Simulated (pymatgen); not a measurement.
# BaN₂O₄: powder lines of still and of vibrating atoms

BaN₂O₄ in the orthorhombic space group P2₁2₁2₁, a = 6.899 Å, b = 7.830 Å and c = 8.467 Å (computed by DFT). The lines were computed for X-rays of 1.39222 Å by kinematic theory, once with the atoms at rest and then with B factors that average 1.54 Å², 3.09 Å² and 6.17 Å². Each pattern is scaled to its strongest line; the right panel compares each line with its height for atoms at rest, relative to the line at the lowest angle.

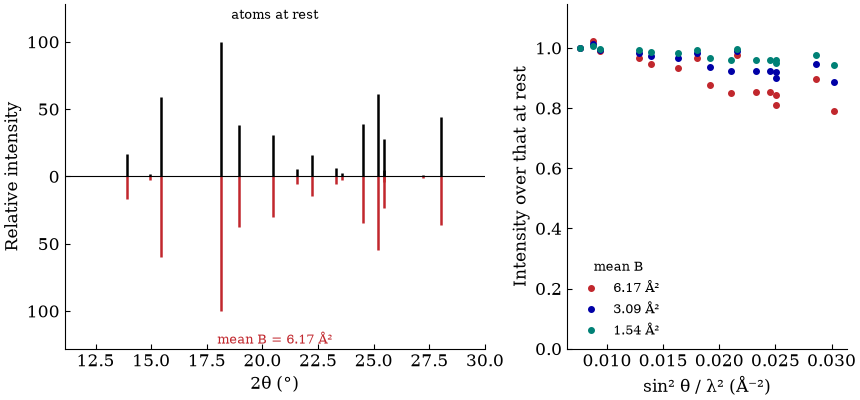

Thermal motion leaves every line where it is and weakens it by exp(−2B sin² θ/λ²), the more the higher the angle. (022) at 28.03°, the line at the highest angle that all runs share, keeps 79 % of its intensity when B averages 6.17 Å², measured against (011) at 13.91°. The formula with that mean B gives 76 %. The difference comes from the atoms' unlike B factors, which weigh differently in each line. The structure is taken as given: this run doesn't tell whether it is the form that the compound takes at room conditions.

Measured cost of the runs behind these results (pymatgen, X-ray powder pattern, BaN2O4): 4 runs, 1.2 s each, on 1 thread of Arm Neoverse V2, shared host.
